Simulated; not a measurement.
# The crystal structure of CH₄

CH₄, cubic, space group I4̄3m (No. 217), a = 4.945 Å. Cell and atoms were relaxed with PBEsol.

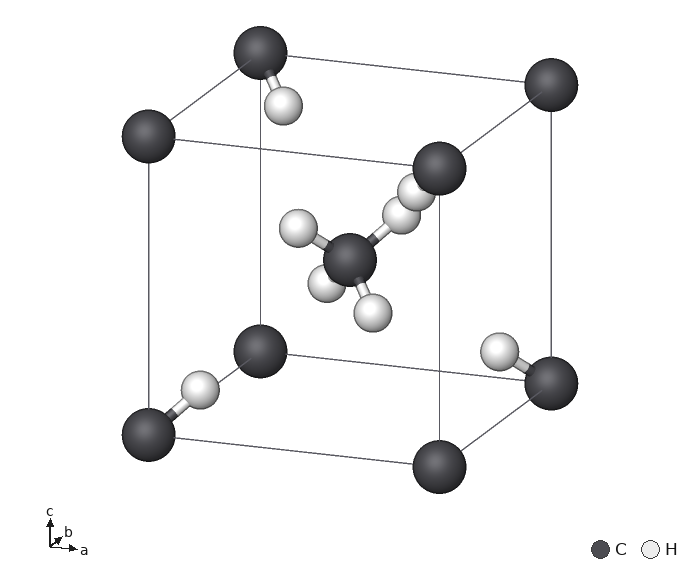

Thin lines mark the conventional cell.

Each H has one C neighbour, 1.10 Å away. Each C is bound to four H. The bonds drawn end within small groups of atoms, which aren't bound to one another.

With 2 formula units in a cell of 120.9 Å³ the density is 0.44 g/cm³. Whether CH₄ takes this structure at room conditions isn't tested here.

Run time: 2.2 s on 4 threads of Intel Xeon Platinum 8488C (Sapphire Rapids), shared host (cell relaxation, PBEsol, H4C, 5 atoms, k-mesh 8×8×8, cutoff 420 eV).
